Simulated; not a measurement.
**Bands by layer and vacuum level of trilayer T-GeI2**

Wanted: the bands by layer, the work function or ionisation potential, and valence spectra of trilayer T-GeI2.

Calculated with an electronic-structure code; DFT, PBEsol, plane-wave PAW, default files, scalar-relativistic, in the first sound run; inputs show where later runs differ.

**1. The structure**

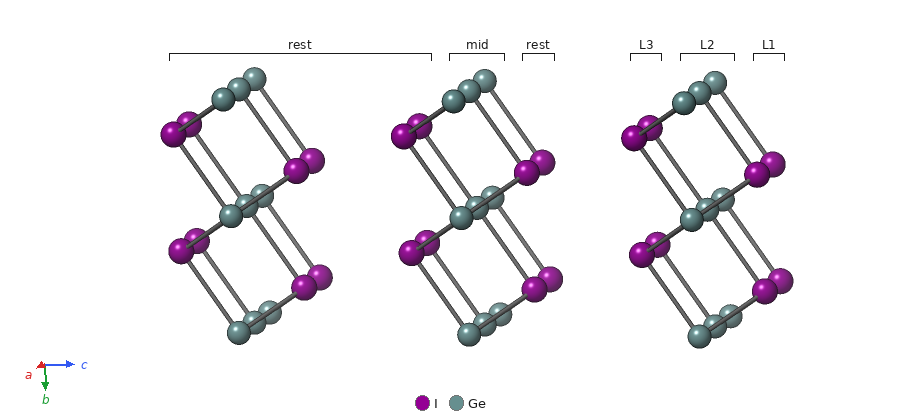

The cell as given, from the side, with the c axis across the page (iodine purple, germanium teal). 2×2×1 cells are drawn. Some periodic images of atoms are drawn too.

The cell holds 9 atoms: 6 I and 3 Ge. Cell: a = 4.130 Å, b = 4.130 Å, c = 31.975 Å, α = 90.0°, β = 90.0°, γ = 120.0°. It derives from GeI2. How the cell was made: sheets cut from a layered crystal; 3 sheets. Regions: L1, 1 atom (1 I); L2, 1 atom (1 Ge); L3, 1 atom (1 I); mid, 1 atom (1 Ge); rest, 5 atoms (4 I and 1 Ge). Vacuum lies along c.

Coordinates:

```cif
data_structure
_symmetry_space_group_name_H-M 'P 1'
_symmetry_Int_Tables_number 1
_cell_length_a 4.1300
_cell_length_b 4.1300
_cell_length_c 31.9750
_cell_angle_alpha 90.000
_cell_angle_beta 90.000
_cell_angle_gamma 120.000
_cell_volume 472.33
loop_
_atom_site_label
_atom_site_type_symbol
_atom_site_fract_x
_atom_site_fract_y
_atom_site_fract_z
_atom_site_occupancy
I1 I 0.33333 0.66667 0.76544 1
Ge2 Ge 0.00000 0.00000 0.71235 1
I3 I 0.66667 0.33333 0.65927 1
I4 I 0.33333 0.66667 0.55309 1
Ge5 Ge 0.00000 0.00000 0.50000 1
I6 I 0.66667 0.33333 0.44691 1
I7 I 0.33333 0.66667 0.34073 1
Ge8 Ge 0.00000 0.00000 0.28765 1
I9 I 0.66667 0.33333 0.23456 1
```

**2. Relaxing the atoms**

The cut or typed positions aren't at rest, and spectra shift with geometry, so the relaxation comes first. A dispersion term is on, which sets the spacing of the sheets.

input.yaml reads:

```yaml
crystal:
  lattice:
    - [4.13, 0.0, 0.0]
    - [-2.065, 3.576684918, 0.0]
    - [0.0, 0.0, 31.975]
  atoms:
    - { symbol: I, position: [0.333333333, 0.666666667, 0.765441751] }
    - { symbol: Ge, position: [0.0, 0.0, 0.712353401] }
    - { symbol: I, position: [0.666666667, 0.333333333, 0.659265051] }
    - { symbol: I, position: [0.333333333, 0.666666667, 0.55308835] }
    - { symbol: Ge, position: [0.0, 0.0, 0.5] }
    - { symbol: I, position: [0.666666667, 0.333333333, 0.44691165] }
    - { symbol: I, position: [0.333333333, 0.666666667, 0.340734949] }
    - { symbol: Ge, position: [0.0, 0.0, 0.287646599] }
    - { symbol: I, position: [0.666666667, 0.333333333, 0.234558249] }
kpoints:
  mp_grid: { grid: [6, 6, 1] }
scf:
  occupations: { method: fermi_dirac, width: 0.02 }
  n_extra_bands: 9
hamiltonian:
  xc: pbesol
  pseudopotentials: { kind: paw }
  dispersion: d3bj
output:
  forces: true
  write_potential: true
  volumetric_format: []
relax:
  f_tol: 0.03
  max_steps: 45
```

Command:

```
$ dft run input.yaml --threads 4 --pin off --max-ram 12288MiB --backend cpu --events-out ev --progress --plain --runs-dir out
```

Numbers of over 12 decimals in the logs are rounded to 6 here.

The program printed:

```text
scf.n_extra_bands = 9 over 72 filled bands (N_el = 144.0): the run solves 81 bands
Engine: dft, aarch64-unknown-linux-gnu
Pseudopotentials: kind: paw
Pseudopotential: I, paw, valence charge 17, recommended cutoff 420 eV (normal), I.paw
Pseudopotential: Ge, paw, valence charge 14, recommended cutoff 420 eV (normal), Ge.paw
Functional definition: PBEsol
  exchange = pbesol_x
  correlation = pbesol_c
Crystal: 9 atoms, lattice volume = 472.325 Å³
Basis set: ecut = 420 eV, 9107 PW (Γ), exchange–correlation on 60×60×432 points (8 copies of the dense FFT grid, shifted against one another)
Bands: 81, of which v1, the nominal top of the filled ones, is band 72 counted from 1 (71 counted from 0)
Symmetry: 12 space group operations
Space group: P-3m1 (ITA 164), of the structure as read, at distance tolerance 7.8e-5 Å
k-points: 7 of 36
Non-local potential: I, projectors of the file, l = 0: 2, l = 1: 2, l = 2: 2, l = 3: 2
Non-local potential: Ge, projectors of the file, l = 0: 2, l = 1: 2, l = 2: 3, l = 3: 1
PAW form: soft (Blöchl's): semilocal exchange-correlation on the pseudo side does not see the compensation charge
PAW frozen core: I, regenerated for the run's functional, and the local potential with it (the file was generated under x = pbe(κ = 0.804, μ = 0.219515), c = pbe(β = 0.066725))
PAW frozen core: Ge, regenerated for the run's functional, and the local potential with it (the file was generated under x = pbe(κ = 0.804, μ = 0.219515), c = pbe(β = 0.066725))
PAW one-centre angular grid: I, 590 points (default); XC on 64 Gauss nodes
PAW one-centre angular grid: Ge, 590 points (default); XC on 64 Gauss nodes
Initial density: superposition of atomic densities (neutral atoms: chi_scale 0, normalization atom), corrected by the library's trained network
Initial wavefunctions: pseudopotential atomic-orbital guess
Functional: x = pbesol(κ = 0.804, μ = 0.123457), c = pbesol(β = 0.046)
SCF iter   1: F=—  HF=-57359.459688 eV  |F-HF|=—  |Δ(HF+E_count)|=         —  Δρ=1.45e-3  dr2=2.08e-2  ethr=1.77e-3  ⟨swp⟩=9.1  Hψ=2420  notcnv=0
preconditioner: auto → Resta (q_TF=auto, 2.238 Å⁻¹)  ε∞=3.3  [insulator: Δε(μ)=1.827 eV  Ē_g=8.356 eV  σ=0.020 eV  W_gap=1.00  n_scr=112 (ndim 8)  ℏωp=12.6 eV  f_vac=0.385  D(μ)=0.00/eV (n_scr^D=0)  ε∞_Penn≈3.3  vacuum switching on, ρ_ref=5.1e-3 e/Å³]
SCF iter   2: F=—  HF=-57359.449563 eV  |F-HF|=—  |Δ(HF+E_count)|=   1.01e-2  Δρ=8.65e-4  dr2=5.32e-3  ethr=1.44e-5  ⟨swp⟩=2.9  Hψ=1046  notcnv=0  defer=11
SCF iter   3: F=—  HF=-57359.450108 eV  |F-HF|=—  |Δ(HF+E_count)|=   5.45e-4  Δρ=3.54e-4  dr2=4.44e-3  ethr=3.70e-6  ⟨swp⟩=2.9  Hψ=816  notcnv=0  defer=11
SCF iter   4: F=—  HF=-57359.450190 eV  |F-HF|=—  |Δ(HF+E_count)|=   8.25e-5  Δρ=1.60e-4  dr2=2.21e-4  ethr=3.08e-6  ⟨swp⟩=1.9  Hψ=665  notcnv=0  defer=11
SCF iter   5: F=—  HF=-57359.450586 eV  |F-HF|=—  |Δ(HF+E_count)|=   3.96e-4  Δρ=9.72e-5  dr2=9.51e-5  ethr=1.54e-7  ⟨swp⟩=2.0  Hψ=1062  notcnv=0  defer=11
SCF iter   6: F=-57359.450569 eV  HF=-57359.450566 eV  |F-HF|=3.48e-6  |Δ(HF+E_count)|=   2.01e-5  Δρ=2.17e-5  dr2=4.45e-6  ethr=1.56e-8  ⟨swp⟩=9.7  Hψ=4614  notcnv=0
SCF 1 converged in 6 iterations: F = -57359.450569 eV  dr2 = 4.45e-6
  greatest PAW one-centre occupation: 0.999 electrons in one spin orbital (limit 2), on the I atom at site 6 (counted from 0), in its partial waves of l = 2
relax step   1: F+E_penalty+E_count = -57359.45056927 eV  Δ(F+E_penalty+E_count) = +0.000e0 eV  max|allowed force component| = 3.263e-1 eV/Å  Δτ_max = 0.0000 Å  (6 SCF iters, dr2 threshold 2.25e-5 eV, accepted)
Initial density: handed on by an earlier stage of this run
Initial wavefunctions: those handed on with the density
iter 1 solved again at ethr=4.52e-5 eV; its pass at ethr=3.10e-3 eV (dr2=6.51e-2 eV) is discarded
SCF iter   1: F=—  HF=-57359.500578 eV  |F-HF|=—  |Δ(HF+E_count)|=         —  Δρ=3.16e-3  dr2=4.57e-2  ethr=4.52e-5  ⟨swp⟩=2.0  Hψ=2057  notcnv=0  defer=11
preconditioner: auto → Resta (q_TF=auto, 2.238 Å⁻¹)  ε∞=3.4  [insulator: Δε(μ)=1.916 eV  Ē_g=8.187 eV  σ=0.020 eV  W_gap=1.00  n_scr=112 (ndim 8)  ℏωp=12.6 eV  f_vac=0.381  D(μ)=0.00/eV (n_scr^D=0)  ε∞_Penn≈3.4  vacuum switching on, ρ_ref=4.9e-3 e/Å³]
SCF iter   2: F=—  HF=-57359.492825 eV  |F-HF|=—  |Δ(HF+E_count)|=   7.75e-3  Δρ=1.58e-3  dr2=6.03e-3  ethr=3.17e-5  ⟨swp⟩=3.0  Hψ=766  notcnv=0  defer=11
SCF iter   3: F=—  HF=-57359.492696 eV  |F-HF|=—  |Δ(HF+E_count)|=   1.29e-4  Δρ=4.75e-4  dr2=7.27e-4  ethr=4.19e-6  ⟨swp⟩=2.0  Hψ=891  notcnv=0  defer=11
SCF iter   4: F=—  HF=-57359.492753 eV  |F-HF|=—  |Δ(HF+E_count)|=   5.66e-5  Δρ=1.12e-4  dr2=9.94e-5  ethr=5.05e-7  ⟨swp⟩=2.0  Hψ=850  notcnv=0  defer=11
SCF iter   5: F=—  HF=-57359.492755 eV  |F-HF|=—  |Δ(HF+E_count)|=   1.69e-6  Δρ=4.24e-5  dr2=7.00e-5  ethr=6.90e-8  ⟨swp⟩=2.0  Hψ=849  notcnv=0  defer=11
SCF iter   6: F=-57359.492750 eV  HF=-57359.492750 eV  |F-HF|=1.17e-7  |Δ(HF+E_count)|=   4.10e-6  Δρ=2.30e-5  dr2=2.70e-6  ethr=4.62e-9  ⟨swp⟩=9.1  Hψ=4222  notcnv=0
SCF 2 converged in 6 iterations: F = -57359.492750 eV  dr2 = 2.70e-6
relax step   2: F+E_penalty+E_count = -57359.49275036 eV  Δ(F+E_penalty+E_count) = -4.218e-2 eV  max|allowed force component| = 2.206e-1 eV/Å  Δτ_max = 0.1941 Å  (6 SCF iters, dr2 threshold 6.65e-6 eV, accepted)
SCF iter   1: F=—  HF=-57359.520755 eV  |F-HF|=—  |Δ(HF+E_count)|=         —  Δρ=2.19e-3  dr2=1.61e-2  ethr=1.59e-4  ⟨swp⟩=5.9  Hψ=1531  notcnv=0  defer=14
preconditioner: auto → Resta (q_TF=auto, 2.238 Å⁻¹)  ε∞=3.3  [insulator: Δε(μ)=1.863 eV  Ē_g=8.256 eV  σ=0.020 eV  W_gap=1.00  n_scr=112 (ndim 8)  ℏωp=12.6 eV  f_vac=0.388  D(μ)=0.00/eV (n_scr^D=0)  ε∞_Penn≈3.3  vacuum switching on, ρ_ref=4.9e-3 e/Å³]
SCF iter   2: F=—  HF=-57359.518420 eV  |F-HF|=—  |Δ(HF+E_count)|=   2.33e-3  Δρ=1.11e-3  dr2=3.15e-3  ethr=1.12e-5  ⟨swp⟩=2.9  Hψ=846  notcnv=0  defer=14
SCF iter   3: F=—  HF=-57359.518530 eV  |F-HF|=—  |Δ(HF+E_count)|=   1.10e-4  Δρ=3.26e-4  dr2=1.54e-3  ethr=2.19e-6  ⟨swp⟩=2.3  Hψ=864  notcnv=0  defer=14
SCF iter   4: F=—  HF=-57359.518564 eV  |F-HF|=—  |Δ(HF+E_count)|=   3.47e-5  Δρ=1.03e-4  dr2=3.83e-4  ethr=1.07e-6  ⟨swp⟩=2.0  Hψ=673  notcnv=0  defer=14
SCF iter   5: F=—  HF=-57359.518541 eV  |F-HF|=—  |Δ(HF+E_count)|=   2.37e-5  Δρ=4.17e-5  dr2=1.40e-5  ethr=2.66e-7  ⟨swp⟩=1.7  Hψ=609  notcnv=0  defer=14
SCF iter   6: F=-57359.518541 eV  HF=-57359.518541 eV  |F-HF|=4.76e-8  |Δ(HF+E_count)|=   7.31e-7  Δρ=1.41e-5  dr2=1.76e-6  ethr=2.11e-9  ⟨swp⟩=10.4  Hψ=4964  notcnv=0
SCF 3 converged in 6 iterations: F = -57359.518541 eV  dr2 = 1.76e-6
  greatest PAW one-centre occupation: 0.999 electrons in one spin orbital (limit 2), on the I atom at site 5 (counted from 0), in its partial waves of l = 2
relax step   3: F+E_penalty+E_count = -57359.51854145 eV  Δ(F+E_penalty+E_count) = -2.579e-2 eV  max|allowed force component| = 3.579e-2 eV/Å  Δτ_max = 0.1263 Å  (6 SCF iters, dr2 threshold 3.04e-6 eV, accepted)
SCF iter   1: F=—  HF=-57359.518905 eV  |F-HF|=—  |Δ(HF+E_count)|=         —  Δρ=4.47e-4  dr2=5.82e-4  ethr=4.98e-6  ⟨swp⟩=4.3  Hψ=1362  notcnv=0  defer=14
preconditioner: auto → Resta (q_TF=auto, 2.238 Å⁻¹)  ε∞=3.3  [insulator: Δε(μ)=1.863 eV  Ē_g=8.281 eV  σ=0.020 eV  W_gap=1.00  n_scr=112 (ndim 8)  ℏωp=12.6 eV  f_vac=0.390  D(μ)=0.00/eV (n_scr^D=0)  ε∞_Penn≈3.3  vacuum switching on, ρ_ref=5.0e-3 e/Å³]
SCF iter   2: F=—  HF=-57359.518847 eV  |F-HF|=—  |Δ(HF+E_count)|=   5.74e-5  Δρ=2.43e-4  dr2=1.55e-4  ethr=4.04e-7  ⟨swp⟩=1.0  Hψ=672  notcnv=0  defer=14
SCF iter   3: F=—  HF=-57359.518869 eV  |F-HF|=—  |Δ(HF+E_count)|=   2.14e-5  Δρ=7.27e-5  dr2=1.38e-4  ethr=1.08e-7  ⟨swp⟩=2.0  Hψ=664  notcnv=0  defer=14
SCF iter   4: F=—  HF=-57359.518852 eV  |F-HF|=—  |Δ(HF+E_count)|=   1.72e-5  Δρ=2.86e-5  dr2=7.73e-6  ethr=9.62e-8  ⟨swp⟩=2.0  Hψ=629  notcnv=0  defer=14
SCF iter   5: F=—  HF=-57359.518986 eV  |F-HF|=—  |Δ(HF+E_count)|=   1.35e-4  Δρ=7.79e-6  dr2=3.25e-7  ethr=5.37e-9  ⟨swp⟩=2.0  Hψ=781  notcnv=0  defer=14
SCF iter   6: F=-57359.518986 eV  HF=-57359.518986 eV  |F-HF|=6.14e-8  |Δ(HF+E_count)|=   1.04e-7  Δρ=2.79e-6  dr2=3.58e-8  ethr=6.94e-11  ⟨swp⟩=9.4  Hψ=3665  notcnv=0
SCF 4 converged in 6 iterations: F = -57359.518986 eV  dr2 = 3.58e-8
relax step   4: F+E_penalty+E_count = -57359.51898638 eV  Δ(F+E_penalty+E_count) = -4.449e-4 eV  max|allowed force component| = 3.110e-3 eV/Å  Δτ_max = 0.0221 Å  (6 SCF iters, accepted)
NSCF: frozen V_eff on 7 k-points
the band table was solved once a step of the walk had ended and its energy, with any forces and stress, was formed, with the checks that follow a solve (2757 applications of the Hamiltonian). They found nothing against the state; the energy, forces and stress were not computed again (output.eigenvalues in the input reference)
WARN: The input density's exchange-correlation potential varies sharply where the density is thin. Do not read a vacuum level from v_tot or v_xc, or from such a field of the output density. On a cell that repeats whose density bears no net charge and no dipole along the vacuum's axis use v_es (v_loc + v_h of the components); under efield.dipole_correction with no amplitude use v_es + v_field, which holds any external [...]
SCF converged after 6 iterations
Free energy (F): -57359.518986 eV
Harris-Foulkes:  -57359.518986 eV  (|F-HF|=6.14e-8)
Internal energy: -57359.518986 eV  (E = F + TS)
E sigma→0 (E₀):  -57359.518986 eV
Fermi energy:    3.142569 eV
--- Per-component energies (eV) ---
  E_band       = -3362.285332
  E_kinetic    = 1463.589536
  E_local      = -125014.748381  (includes V_loc(G=0)·N_el)
  E_nonlocal   = 706.871361
  E_hartree    = 61921.104806
  E_xc         = -987.170041
  E_vxc        = -962.811703  (∫ρ·V_xc dr)
  E_paw        = -34332.577051  (= ΣΔE_a)
  E_vpaw       = -3397.424226  (= ΣTr[D̂ρ^β])
  E_aug_tail   = 0.000968  (compensation charges beyond the density's cutoff)
  E_ewald      = 38880.584460
  E_disp       = -2.401305  (pairwise vdW)
  E_core_change = 5.226661  (= ΣΔE_core)
  E_smearing   = -0.000000  (= −TS)
  E_closure    = -0.000000  (closes the sum)
  Σ components = -57359.518986   (vs F -57359.518986, Δ=0.00e0)
--- Forces (eV/Å), atoms counted from 1 ---
  atom   1  I      0.00000000    -0.00000000     0.00310972
  atom   2  Ge     0.00000000     0.00000000    -0.00223612
  atom   3  I     -0.00000000     0.00000000     0.00009617
  atom   4  I      0.00000000    -0.00000000    -0.00196595
  atom   5  Ge    -0.00000000     0.00000000     0.00000000
  atom   6  I      0.00000000     0.00000000     0.00196595
  atom   7  I     -0.00000000    -0.00000000    -0.00009617
  atom   8  Ge     0.00000000    -0.00000000     0.00223612
  atom   9  I      0.00000000     0.00000000    -0.00310972
  max |Σ_I F_I| component: 2.31e-18 eV/Å
--- Band table (eV; the first three rows and the last of 7) ---
  k-point 0: bands = [... 68 lower, 1.1543, 1.1543, 1.7852, 2.1915, 4.0556, 4.1703, 4.2988, 4.6185, ... 5 higher]
  k-point 1: bands = [... 68 lower, 1.2413, 1.8808, 2.0350, 2.1905, 4.3916, 4.5934, 4.8468, 4.9400, ... 5 higher]
  k-point 2: bands = [... 68 lower, 1.0783, 1.0879, 1.4003, 1.6384, 4.6657, 4.9002, 5.1711, 5.2723, ... 5 higher]
  k-point 6: bands = [... 68 lower, 0.7627, 1.2053, 1.5713, 1.9188, 5.0886, 5.0886, 5.5781, 5.5781, ... 5 higher]
--- Relaxed structure (4 steps of the walk, 4 accepted, 0 SCFs on fresh bases) ---
  F+E_penalty+E_count = -57359.51898638 eV   max|allowed force component| = 3.110e-3 eV/Å
  atoms:
    - { symbol: I, position: [0.333333, 0.666667, 0.760090] }
    - { symbol: Ge, position: [-7.900864842679608e-18, -2.2573899550513103e-18, 0.705530] }
    - { symbol: I, position: [0.666667, 0.333333, 0.650987] }
    - { symbol: I, position: [0.333333, 0.666667, 0.554368] }
    - { symbol: Ge, position: [0, 0, 0.5] }
    - { symbol: I, position: [0.666667, 0.333333, 0.445632] }
    - { symbol: I, position: [0.333333, 0.666667, 0.349013] }
    - { symbol: Ge, position: [7.900864842679606e-18, 2.25738995505131e-18, 0.294470] }
    - { symbol: I, position: [0.666667, 0.333333, 0.239910] }
```

It took 16 s on 4 threads of Arm Neoverse V1, shared host; peak memory 1.2 GiB; 62 s of CPU time.

Step by step:

| step | energy less that of the first step (eV) | largest force component (eV/Å) |
| --- | --- | --- |
| 1 | 0.0000 | 0.3263 |
| 2 | -0.0422 | 0.2206 |
| 3 | -0.0680 | 0.0358 |
| 4 | -0.0684 | 0.0031 |

The run keeps the 12 symmetry operations that it works with, so distortions that break them were not tested.

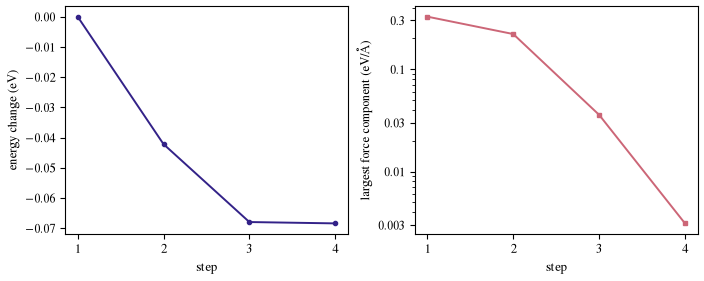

Energy and largest force along the relaxation.

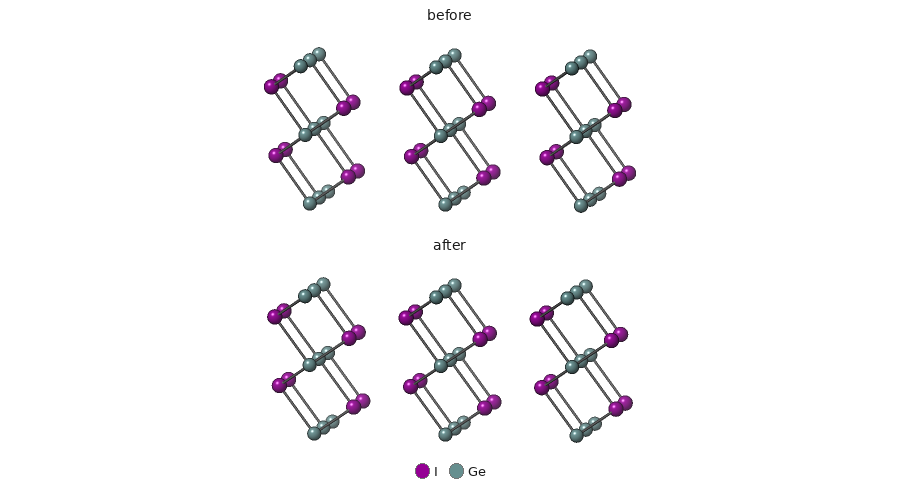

The structure before and after the relaxation, drawn at the same scale.

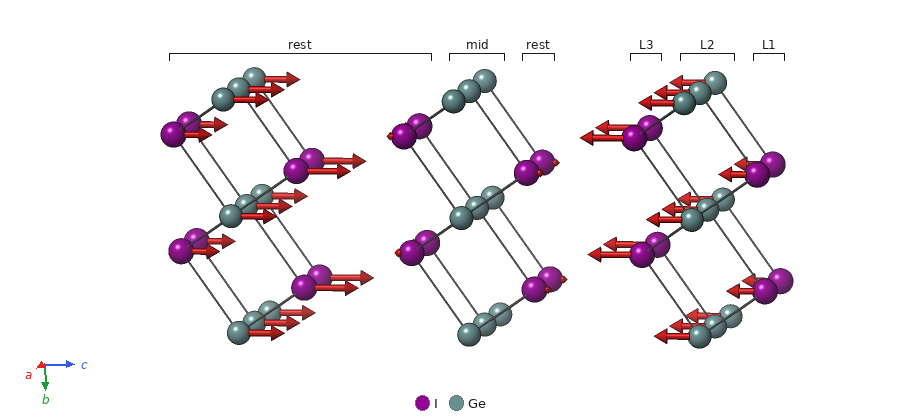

Displacements in the relaxation, exaggerated; the longest in the cell stands for 0.26 Å. 2×2×1 cells are drawn. Some periodic images of atoms are drawn too.

The atoms that moved most (Å):

| atom | dx | dy | dz | length |
| --- | --- | --- | --- | --- |
| I3 | 0.000 | 0.000 | -0.265 | 0.265 |
| I7 | 0.000 | 0.000 | 0.265 | 0.265 |
| Ge2 | 0.000 | 0.000 | -0.218 | 0.218 |
| Ge8 | 0.000 | 0.000 | 0.218 | 0.218 |
| I1 | 0.000 | 0.000 | -0.171 | 0.171 |
| I9 | 0.000 | 0.000 | 0.171 | 0.171 |
| I6 | 0.000 | 0.000 | -0.041 | 0.041 |
| I4 | 0.000 | 0.000 | 0.041 | 0.041 |

Numbers from this step:

```
free energy                                                         : -57359.5190 eV
Fermi energy                                                        : 3.143 eV
symmetry operations                                                 : 12
gap on the k-mesh                                                   : 1.864 eV
ionisation potential, upper face                                    : 5.504 eV
upper vacuum level less the lowest empty level (Kohn–Sham affinity) : 3.640 eV
ionisation potential, lower face                                    : 5.504 eV
```

The relaxation ends 7.6 meV an atom lower, with a largest force component of 0.0031 eV/Å.

[end of part 1 of 3]

[Logs are printed without paths, hosts, clocks, repeated set-up lines and the standing remarks that a program may print on its own settings, such as how far it seeks lower states.]

[Hosts, paths, dates, database ids (printed as entryN), source tags and the programs' standing remarks are cut or masked in the printed files.]

[Maps of the electrostatic potential energy from the program leave out the sawtooth potential of an applied field or a dipole correction, so their vacuum need not be flat; work functions include it.]
